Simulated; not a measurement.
# W3O10: one candidate structure, part 2 of 4

Where does W3O10 go from the start given, structure listed in a database for this formula (Fmm2, No. 42)?

DFT PBE, scalar-relativistic, plane waves, PAW. The steps go on from the part before.

### 3 Rough relaxation on the coarse mesh

input.yaml reads:

```yaml
crystal:
  lattice:
    - [0.0, 6.459007, 3.889655]
    - [3.74781, 0.0, 3.889655]
    - [3.74781, 6.459007, 0.0]
  atoms:
    - { symbol: W, position: [0.01718, 0.01718, 0.48282] }
    - { symbol: W, position: [0.51718, 0.51718, 0.98282] }
    - { symbol: W, position: [0.951868, 0.951868, 0.048132] }
    - { symbol: O, position: [0.721551, 0.293067, 0.706933] }
    - { symbol: O, position: [0.293067, 0.721551, 0.278449] }
    - { symbol: O, position: [0.069561, 0.924575, 0.717511] }
    - { symbol: O, position: [0.924575, 0.069561, 0.288353] }
    - { symbol: O, position: [0.711647, 0.282489, 0.075425] }
    - { symbol: O, position: [0.282489, 0.711647, 0.930439] }
    - { symbol: O, position: [0.256173, 0.256173, 0.243827] }
    - { symbol: O, position: [0.756173, 0.756173, 0.743827] }
    - { symbol: O, position: [0.240936, 0.240936, 0.759064], spin: 1.62 }
    - { symbol: O, position: [0.7276, 0.7276, 0.2724] }
basis:
  ecutwfc: 420
kpoints:
  mp_grid: { grid: [4, 4, 4] }
hamiltonian:
  xc: pbe
scf:
  occupations: { method: gaussian, width: 0.1 }
  lower_state_search: "off"
output:
  forces: true
  stress: true
  eigenvalues: true
  populations: true
magnetization:
  spin_polarized: true
relax:
  adjacent_minimum: "off"
  f_tol: 0.04
  max_steps: 70
  cell: { stress_tol: 0.4 }
```

The run is started by

```console
$ dft run input.yaml --threads 4 --pin off --max-ram 8192MiB --backend cpu --events-out ev --progress --plain --runs-dir out
```

The log of the run:

```text
Warning: RAYON_NUM_THREADS=4 ignored (pool sized by the plan → 4); use --threads N
Engine: dft, aarch64-unknown-linux-gnu
Pseudopotentials: kind: paw
Pseudopotential: W, paw, valence charge 14, recommended cutoff 420 eV (normal), W.paw
Pseudopotential: O, paw, valence charge 6, recommended cutoff 420 eV (normal), O.paw
Functional definition: PBE
  parameter kappa = 0.804
  parameter beta = 0.06672455060314922
  exchange = pbe_x(kappa = kappa, mu = beta*pi^2/3)
  correlation = pbe_c(beta = beta)
Crystal: 13 atoms, lattice volume = 188.315 Å³
Basis set: ecut = 420 eV, 3665 PW (Γ), exchange–correlation on 108×80×100 points (8 copies of the dense FFT grid, shifted against one another)
Bands: 65, of which v1, the nominal top of the filled ones, is band 51 counted from 1 (50 counted from 0)
Symmetry: 4 space group operations
Space group: Fmm2 (ITA 42), of the structure as read, at distance tolerance 5.7e-5 Å
Magnetic group: BNS 42.219 (UNI 317), of the structure as read, at distance tolerance 5.7e-5 Å
k-points: 18 of 64 (time reversal used)
Non-local potential: W, projectors of the file, l = 0: 3, l = 1: 2, l = 2: 2, l = 3: 1
Non-local potential: O, projectors of the file, l = 0: 2, l = 1: 2, l = 2: 1
PAW form: soft (Blöchl's): semilocal exchange-correlation on the pseudo side does not see the compensation charge
PAW one-centre angular grid: W, 590 points (default); XC on 64 Gauss nodes
PAW one-centre angular grid: O, 110 points (default); XC on 64 Gauss nodes
Initial density: superposition of atomic densities (chi_scale 0.1, normalization cell, long waves kept (reshape's long-wave potential 0.07 eV rms))
Starting moments: Σ|m| = 1.62 μB on 1 of 13 sites
Initial wavefunctions: pseudopotential atomic-orbital guess
Functional: x = pbe(κ = 0.804, μ = 0.2195149727645171), c = pbe(β = 0.06672455060314922)
SCF iter   1: F=—  HF=-36835.875829 eV  |F-HF|=—  |Δ(HF+E_count)|=         —  Δρ=7.76e-2 (↑7.03e-2 ↓7.76e-2)  dr2=4.26e1  dr2_m=5.42e-1  M=2.000 μB ∫|m|=2.057 μB  β_m=1.00  ethr=3.10e-3  ⟨swp⟩=5.6  Hψ=8875  notcnv=0  defer=9
preconditioner: auto → Resta (q_TF=auto, 2.463 Å⁻¹)  ε∞=4.7  [insulator: Δε(μ)=0.482 eV  Ē_g=12.420 eV  σ=0.100 eV  W_gap=1.00  n_scr=36 (ndim 8)  ℏωp=23.9 eV  f_vac=0.111  D(μ)=0.00/eV (n_scr^D=0)  ε∞_Penn≈4.7]
spin=Collinear: Resta preconditioning applied to the charge; magnetization (m = ρ↑ − ρ↓) channel mixes plain (no charge-response kernel on spin).
SCF iter   2: F=—  HF=-36827.435119 eV  |F-HF|=—  |Δ(HF+E_count)|=    8.44e0  Δρ=2.65e-2 (↑2.59e-2 ↓2.65e-2)  dr2=4.21e0  dr2_m=9.46e-3  M=2.000 μB ∫|m|=2.085 μB  β_m=0.30  ethr=3.10e-3  ⟨swp⟩=3.0  Hψ=4720  notcnv=0  defer=178
SCF iter   3: F=—  HF=-36826.909607 eV  |F-HF|=—  |Δ(HF+E_count)|=   5.26e-1  Δρ=1.85e-2 (↑1.60e-2 ↓1.85e-2)  dr2=8.37e-1  dr2_m=3.39e-2  M=1.995 μB ∫|m|=2.077 μB  β_m=0.30  ethr=3.10e-3  ⟨swp⟩=2.4  Hψ=3585  notcnv=0  defer=257
SCF iter   4: F=—  HF=-36826.899526 eV  |F-HF|=—  |Δ(HF+E_count)|=   1.01e-2  Δρ=8.31e-3 (↑8.31e-3 ↓7.78e-3)  dr2=4.78e-1  dr2_m=5.53e-3  M=2.000 μB ∫|m|=2.100 μB  β_m=1.00  ethr=8.20e-4  ⟨swp⟩=2.0  Hψ=3651  notcnv=0  defer=248
SCF iter   5: F=—  HF=-36826.878243 eV  |F-HF|=—  |Δ(HF+E_count)|=   2.13e-2  Δρ=4.77e-3 (↑2.62e-3 ↓4.77e-3)  dr2=3.25e-2  dr2_m=1.75e-2  M=1.989 μB ∫|m|=2.097 μB  β_m=0.30  ethr=4.69e-4  ⟨swp⟩=2.0  Hψ=3261  notcnv=0  defer=248
SCF iter   6: F=—  HF=-36826.897560 eV  |F-HF|=—  |Δ(HF+E_count)|=   1.93e-2  Δρ=3.47e-3 (↑2.13e-3 ↓3.47e-3)  dr2=1.69e-2  dr2_m=9.53e-3  M=1.992 μB ∫|m|=2.108 μB  β_m=0.30  ethr=3.19e-5  ⟨swp⟩=2.3  Hψ=3529  notcnv=0  defer=183
SCF iter   7: F=—  HF=-36826.911428 eV  |F-HF|=—  |Δ(HF+E_count)|=   1.39e-2  Δρ=1.93e-3 (↑1.93e-3 ↓5.89e-4)  dr2=9.87e-3  dr2_m=1.73e-3  M=1.998 μB ∫|m|=2.126 μB  β_m=1.00  ethr=1.65e-5  ⟨swp⟩=2.0  Hψ=3406  notcnv=0  defer=183
SCF iter   8: F=—  HF=-36826.916959 eV  |F-HF|=—  |Δ(HF+E_count)|=   5.53e-3  Δρ=1.53e-3 (↑7.27e-4 ↓1.53e-3)  dr2=3.20e-3  dr2_m=1.98e-3  M=1.993 μB ∫|m|=2.131 μB  β_m=0.30  ethr=9.67e-6  ⟨swp⟩=2.0  Hψ=2938  notcnv=0  defer=183
SCF iter   9: F=—  HF=-36826.918439 eV  |F-HF|=—  |Δ(HF+E_count)|=   1.48e-3  Δρ=1.18e-3 (↑4.49e-4 ↓1.18e-3)  dr2=2.10e-3  dr2_m=1.04e-3  M=1.994 μB ∫|m|=2.137 μB  β_m=0.30  ethr=3.14e-6  ⟨swp⟩=1.6  Hψ=2374  notcnv=0  defer=183
Mixer restart at iter 9: flushing history
spin-set hold released at iteration 9 (site moments contracting): the magnetisation degrees of freedom join the quasi-Newton model from the next iteration; the mixer history was flushed
SCF iter  10: F=—  HF=-36826.919049 eV  |F-HF|=—  |Δ(HF+E_count)|=   6.10e-4  Δρ=4.92e-4 (↑4.92e-4 ↓3.26e-4)  dr2=1.86e-4  dr2_m=2.38e-4  M=1.996 μB ∫|m|=2.144 μB  β_m=0.37  ethr=2.06e-6  ⟨swp⟩=2.0  Hψ=3311  notcnv=0  defer=183
SCF iter  11: F=—  HF=-36826.919547 eV  |F-HF|=—  |Δ(HF+E_count)|=   4.98e-4  Δρ=4.96e-4 (↑2.89e-4 ↓4.96e-4)  dr2=3.19e-4  dr2_m=2.43e-4  M=1.995 μB ∫|m|=2.147 μB  β_m=0.48  ethr=1.83e-7  ⟨swp⟩=2.0  Hψ=3259  notcnv=0  defer=183
SCF iter  12: F=—  HF=-36826.919926 eV  |F-HF|=—  |Δ(HF+E_count)|=   3.79e-4  Δρ=1.18e-4 (↑1.17e-4 ↓1.18e-4)  dr2=2.82e-5  dr2_m=1.87e-5  M=1.996 μB ∫|m|=2.156 μB  β_m=0.66  ethr=1.83e-7  ⟨swp⟩=2.0  Hψ=3415  notcnv=0  defer=183
SCF iter  13: F=—  HF=-36826.920052 eV  |F-HF|=—  |Δ(HF+E_count)|=   1.26e-4  Δρ=5.66e-5 (↑5.66e-5 ↓4.74e-5)  dr2=1.57e-5  dr2_m=1.45e-6  M=1.996 μB ∫|m|=2.161 μB  β_m=0.64  ethr=2.77e-8  ⟨swp⟩=2.0  Hψ=3509  notcnv=0  defer=183
SCF iter  14: F=—  HF=-36826.920054 eV  |F-HF|=—  |Δ(HF+E_count)|=   2.20e-6  Δρ=2.07e-5 (↑1.80e-5 ↓2.07e-5)  dr2=2.32e-6  dr2_m=2.35e-7  M=1.996 μB ∫|m|=2.162 μB  β_m=0.67  ethr=1.53e-8  ⟨swp⟩=2.0  Hψ=3241  notcnv=0  defer=183
SCF iter  15: F=—  HF=-36826.920054 eV  |F-HF|=—  |Δ(HF+E_count)|=   2.57e-7  Δρ=1.77e-5 (↑6.75e-6 ↓1.77e-5)  dr2=9.12e-7  dr2_m=1.43e-7  M=1.996 μB ∫|m|=2.162 μB  β_m=0.70  ethr=2.28e-9  ⟨swp⟩=2.0  Hψ=3321  notcnv=0  defer=183
SCF iter  16: F=-36826.920054 eV  HF=-36826.920054 eV  |F-HF|=1.16e-8  |Δ(HF+E_count)|=   8.98e-8  Δρ=3.41e-6 (↑3.22e-6 ↓3.41e-6)  dr2=8.84e-8  dr2_m=7.89e-9  M=1.996 μB ∫|m|=2.163 μB  ethr=9.80e-11  ⟨swp⟩=11.2  Hψ=10495  notcnv=0
SCF 1 converged in 16 iterations: F = -36826.920054 eV  dr2 = 8.84e-8
relax step   1: F+E_penalty+E_count = -36826.92005416 eV  Δ(F+E_penalty+E_count) = +0.000e0 eV  max|allowed force component| = 1.579e0 eV/Å  Δτ_max = 0.0000 Å  P = -6.071 GPa  Ω = 188.315 Å³  (16 SCF iters, dr2 threshold 1.00e-7 eV, accepted)
[... from here on, the SCF cycles and remarks between the steps are left out ...]
relax step   2: F+E_penalty+E_count = -36827.08139182 eV  Δ(F+E_penalty+E_count) = -1.613e-1 eV  max|allowed force component| = 7.374e-1 eV/Å  Δτ_max = 0.0188 Å  P = +0.570 GPa  Ω = 182.854 Å³  energy of the carried Pulay correction = +2.259e-2 eV  (9 SCF iters, dr2 threshold 1.30e-6 eV, accepted)
relax step   3: F+E_penalty+E_count = -36827.10030656 eV  Δ(F+E_penalty+E_count) = -1.891e-2 eV  max|allowed force component| = 7.305e-1 eV/Å  Δτ_max = 0.0115 Å  P = +0.454 GPa  Ω = 183.146 Å³  energy of the carried Pulay correction = +2.137e-2 eV  (7 SCF iters, dr2 threshold 1.30e-6 eV, accepted)
relax step   4: F+E_penalty+E_count = -36826.72391939 eV  Δ(F+E_penalty+E_count) = +3.764e-1 eV  max|allowed force component| = 4.773e0 eV/Å  Δτ_max = 0.1950 Å  P = +3.020 GPa  Ω = 186.160 Å³  energy of the carried Pulay correction = +8.838e-3 eV  (10 SCF iters, dr2 threshold 1.30e-6 eV, rejected (line search))
relax step   5: F+E_penalty+E_count = -36827.18652425 eV  Δ(F+E_penalty+E_count) = -8.622e-2 eV  max|allowed force component| = 2.154e-1 eV/Å  Δτ_max = 0.0940 Å  P = +0.115 GPa  Ω = 185.552 Å³  energy of the carried Pulay correction = +1.135e-2 eV  (13 SCF iters, accepted)
relax step   6: F+E_penalty+E_count = -36827.18798024 eV  Δ(F+E_penalty+E_count) = -1.456e-3 eV  max|allowed force component| = 4.427e-2 eV/Å  Δτ_max = 0.0151 Å  P = +0.027 GPa  Ω = 186.469 Å³  energy of the carried Pulay correction = +7.563e-3 eV  (7 SCF iters, dr2 threshold 1.30e-6 eV, accepted)
relax step   7: F+E_penalty+E_count = -36827.18816026 eV  Δ(F+E_penalty+E_count) = -1.800e-4 eV  max|allowed force component| = 1.898e-2 eV/Å  Δτ_max = 0.0100 Å  P = +0.023 GPa  Ω = 186.548 Å³  energy of the carried Pulay correction = +7.237e-3 eV  (7 SCF iters, dr2 threshold 1.22e-7 eV, accepted)
relax step   8: F+E_penalty+E_count = -36827.18863446 eV  Δ(F+E_penalty+E_count) = -4.742e-4 eV  max|allowed force component| = 1.699e-2 eV/Å  Δτ_max = 0.0000 Å  P = +0.007 GPa  Ω = 186.548 Å³  stress off target by 3.20e-1 GPa  SCF on the basis re-selected at this cell (its energy is not comparable with the rows above)  (6 SCF iters)
basis re-selected at this cell: Δ(F+E_penalty+E_count) = -4.742e-4 eV, ΔP = -0.016 GPa vs the last step (what re-selecting the basis moved, of the pressure what is left beyond the Pulay correction that the steps carried, after the strain that the cell walked since its last selection, with what the two solves' SCF thresholds leave and, on support functions, any second-order correction that the steps lacked; it is no measure of the basis error at this ecutwfc). This SCF's stress stands 3.20e-1 GPa from its target on what of the cell is left free (relax.cell.stress_tol is 4.00e-1 GPa) and its largest allowed force component is 1.70e-2 eV/Å (relax.f_tol is 4.00e-2 eV/Å): within both
SCF converged after 6 iterations
Magnetization: 1.9997 μB (51.9998 up, 50.0002 down)
Absolute magnetization: 2.1315 μB (∫|ρ↑−ρ↓|, with the PAW one-centre terms)
Spin contamination: 0.0078 ħ² per cell (⟨S²⟩ above its minimum at these occupations)
Per-site moments (μB) at R_I (Å): [(-0.003386815497418048, 0.7264005956242835), (-0.0033868154974181428, 0.7264005956242835), (-0.008449741459205969, 0.7069336848635297), (0.007406735440211922, 0.7898444787625135), (0.007406735440211788, 0.7898444787625127), (0.07469877033612118, 0.7891297936422921), (0.07469877033612098, 0.7891297936422929), (0.07469877033612111, 0.7891297936422933), (0.07469877033612098, 0.7891297936422913), (0.01903714986152226, 0.7264005956242835), (0.019037149861522364, 0.7264005956242835), (1.4972594272611968, 0.9282080747068713), (0.0024579627575471124, 0.7069336848635297)]
Free energy (F): -36827.188634 eV
Harris-Foulkes:  -36827.188634 eV  (|F-HF|=4.07e-10)
Internal energy: -36827.188471 eV  (E = F + TS)
E sigma→0 (E₀):  -36827.188553 eV
Entropy (-TS):   -0.000163 eV (-0.013 meV/atom)
Fermi energy:    4.879832 eV
--- Per-component energies (eV) ---
  E_band       = -1156.200343
  E_kinetic    = 3070.076313
  E_local      = -9028.094189  (includes V_loc(G=0)·N_el)
  E_nonlocal   = 475.110778
  E_hartree    = 3344.902143
  E_xc         = -1524.489265
  E_vxc        = -1637.944669  (∫ρ·V_xc dr)
  E_paw        = -27262.944177  (= ΣΔE_a)
  E_vpaw       = -725.176120  (= ΣTr[D̂ρ^β])
  E_aug_tail   = 0.023876  (compensation charges beyond the density's cutoff)
  E_ewald      = -5901.773951
  E_smearing   = -0.000163  (= −TS)
  E_closure    = -0.000000  (closes the sum)
  Σ components = -36827.188634   (vs F -36827.188634, Δ=0.00e0)
--- Forces (eV/Å), atoms counted from 1 ---
  atom   1  W      0.00000000     0.00000000     0.00399121
  atom   2  W      0.00000000     0.00000000     0.00399121
  atom   3  W      0.00000000     0.00000000     0.00434649
  atom   4  O      0.00000000    -0.00456308    -0.00245857
  atom   5  O      0.00000000     0.00456308    -0.00245857
  atom   6  O      0.00515460     0.00758076     0.00116132
  atom   7  O     -0.00515460    -0.00758076     0.00116132
  atom   8  O     -0.00515460     0.00758076     0.00116132
  atom   9  O      0.00515460    -0.00758076     0.00116132
  atom  10  O      0.00000000     0.00000000    -0.00189255
  atom  11  O      0.00000000     0.00000000    -0.00189255
  atom  12  O      0.00000000     0.00000000     0.00869076
  atom  13  O      0.00000000     0.00000000    -0.01699057
  max |Σ_I F_I| component: 2.79e-5 eV/Å
--- Stress (GPa, compression-positive) ---
       -0.173072       0.000000       0.000000
        0.000000      -0.126300       0.000000
        0.000000       0.000000       0.320456
  P = ⅓ Tr σ = 0.0070 GPa (0.070 kbar)
--- Band table (eV; the first three rows and the last of 36) ---
  k-point 0 ↑: bands = ["-69.6712", "-69.6702", "-69.2299", "-34.0399", "-34.0040", "-33.9495", "-33.9189", "-33.9168", "-33.8469", "-33.5927", "-33.5530", "-33.5173", "-13.5421", "-13.1102", "-12.7060", "-12.6677", "-12.4652", "-11.6839", "-11.6477", "-11.5527", "-11.3907", "-11.1531", "-1.6770", "-1.5411", "-1.5104", "-1.2527", "-0.3682", "-0.3046", "-0.2552", "0.5478", "1.0376", "1.4899", "1.7283", "2.0092", "2.0367", "2.1999", "2.2744", "2.6219", "2.6503", "2.7120", "2.7356", "2.7604", "2.7885", "3.1166", "3.3717", "3.4567", "3.6094", "3.8085", "3.8713", "3.9199", "4.4536", "4.6886", "7.3852", "7.5476", "7.5738", "7.8480", "8.7628", "9.5304", "10.0674", "10.3310", "10.5189", "10.8949", "11.4873", "11.6159", "11.9508"]
[... 3 lines left out ...]
--- Relaxed structure (7 steps of the walk, 6 accepted, 1 SCFs on fresh bases) ---
  F+E_penalty+E_count = -36827.18863446 eV   max|allowed force component| = 1.699e-2 eV/Å   (the final SCF, on the basis selected at the relaxed cell)
  cell:  # Å, volume = 186.5483 Å³
    - [0.0, 6.351286409991208, 3.979616486863409]
    - [3.690271075064827, 0.0, 3.979616486863409]
    - [3.690271075064827, 6.351286409991208, 0.0]
  atoms:
    - { symbol: W, position: [0.032060895134072086, 0.032060895134071975, 0.467939104865928] }
    - { symbol: W, position: [0.5320608951340717, 0.5320608951340722, 0.967939104865928] }
    - { symbol: W, position: [0.9472451355303372, 0.947245135530337, 0.05275486446966293] }
    - { symbol: O, position: [0.7179390974321197, 0.29058403578828573, 0.7094159642117145] }
    - { symbol: O, position: [0.2905840357882855, 0.7179390974321199, 0.2820609025678803] }
    - { symbol: O, position: [0.0659454775166059, 0.9248564681413958, 0.719649547444275] }
    - { symbol: O, position: [0.9248564681413958, 0.06594547751660579, 0.2895485068977232] }
    - { symbol: O, position: [0.7104514931022768, 0.28035045255572466, 0.07514353185860434] }
    - { symbol: O, position: [0.2803504525557249, 0.7104514931022766, 0.9340545224833943] }
    - { symbol: O, position: [0.253309744956695, 0.253309744956695, 0.246690255043305] }
    - { symbol: O, position: [0.7533097449566948, 0.7533097449566952, 0.746690255043305] }
    - { symbol: O, position: [0.2299609952942898, 0.2299609952942898, 0.7700390047057102] }
    - { symbol: O, position: [0.7319255644574305, 0.7319255644574305, 0.2680744355425695] }
--- Löwdin populations: 13 sites ---
  site symbol       q [e]    m [muB]
     0      W     12.1243    -0.0125
     1      W     12.1243    -0.0125
     2      W     12.1487    -0.0407
     3      O      6.5897     0.0081
     4      O      6.5897     0.0081
     5      O      6.5841     0.0828
     6      O      6.5841     0.0828
     7      O      6.5841     0.0828
     8      O      6.5841     0.0828
     9      O      6.5249     0.0249
    10      O      6.5249     0.0249
    11      O      6.1202     1.6760
    12      O      6.4306    -0.0019
  spilling = 0.004769 (of n_electrons = 102.000000)
```

Wall time 1.9 min (4 threads of Arm Neoverse V1, shared host); peak memory 0.8 GiB.

Step by step:

```
step  energy from step 1 (eV/cell)  largest force component (eV/Å)  pressure (GPa)  volume (Å³)
   1                        0.0000                          1.5795           -6.07       188.31
   2                       -0.1613                          0.7374            0.57       182.85
   3                       -0.1803                          0.7305            0.45       183.15
   4                        0.1961                          4.7726            3.02       186.16
   5                       -0.2665                          0.2154            0.11       185.55
   6                       -0.2679                          0.0443            0.03       186.47
   7                       -0.2681                          0.0190            0.02       186.55
   8                       -0.2686                          0.0170            0.01       186.55
```

Step 1 is the start. Step 8 repeats the geometry before it on a plane-wave basis chosen anew for that cell, so its energy need not be comparable with the rows above. Step 4 was tried and not accepted.

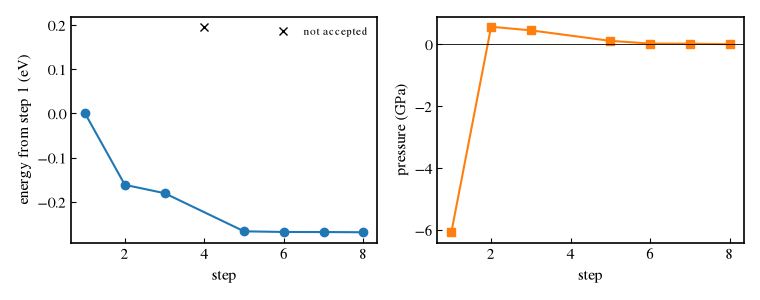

Energy and pressure along the relaxation.

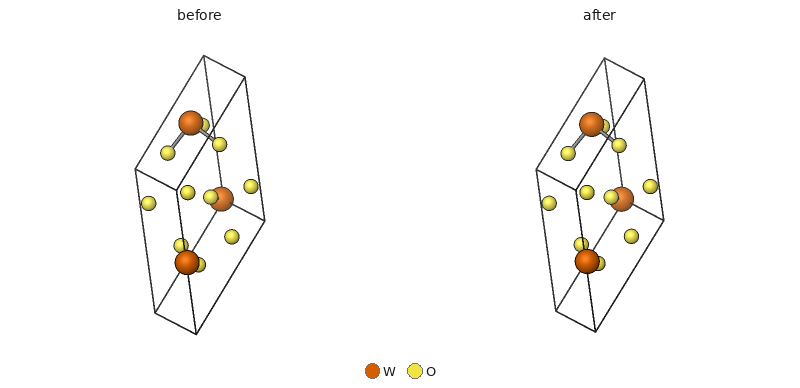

The structure before (left) and after (right) the relaxation, drawn at the same scale.

|  | before | after | change |
| --- | --- | --- | --- |
| a (Å) | 7.540 | 7.495 | -0.6 % |
| b (Å) | 5.401 | 5.427 | +0.5 % |
| c (Å) | 7.468 | 7.346 | -1.6 % |
| α (°) | 69.62 | 70.03 | +0.6 % |
| β (°) | 42.19 | 42.89 | +1.7 % |
| γ (°) | 68.19 | 67.09 | -1.6 % |
| volume (Å³/atom) | 14.49 | 14.35 | -0.9 % |
| shortest distance (Å) | 1.745 | 1.714 | -1.8 % |
| space group (0.01 Å) | Fmm2 | Fmm2 | same |

The run keeps the 4 symmetry operations of the start, so it could not have lowered the symmetry.

Per atom:

| atom | moment in the atom's sphere (μB) | Löwdin electrons |
| --- | --- | --- |
| W1 | 0.00 | 12.12 |
| W2 | 0.00 | 12.12 |
| W3 | -0.01 | 12.15 |
| O4 | 0.01 | 6.59 |
| O5 | 0.01 | 6.59 |
| O6 | 0.07 | 6.58 |
| O7 | 0.07 | 6.58 |
| O8 | 0.07 | 6.58 |
| O9 | 0.07 | 6.58 |
| O10 | 0.02 | 6.52 |
| O11 | 0.02 | 6.52 |
| O12 | 1.50 | 6.12 |
| O13 | 0.00 | 6.43 |

The Löwdin counts miss 0.49 of the 102 electrons, which the atomic orbitals do not span, so they are no charges.

(Continued in part 3 of 4.)
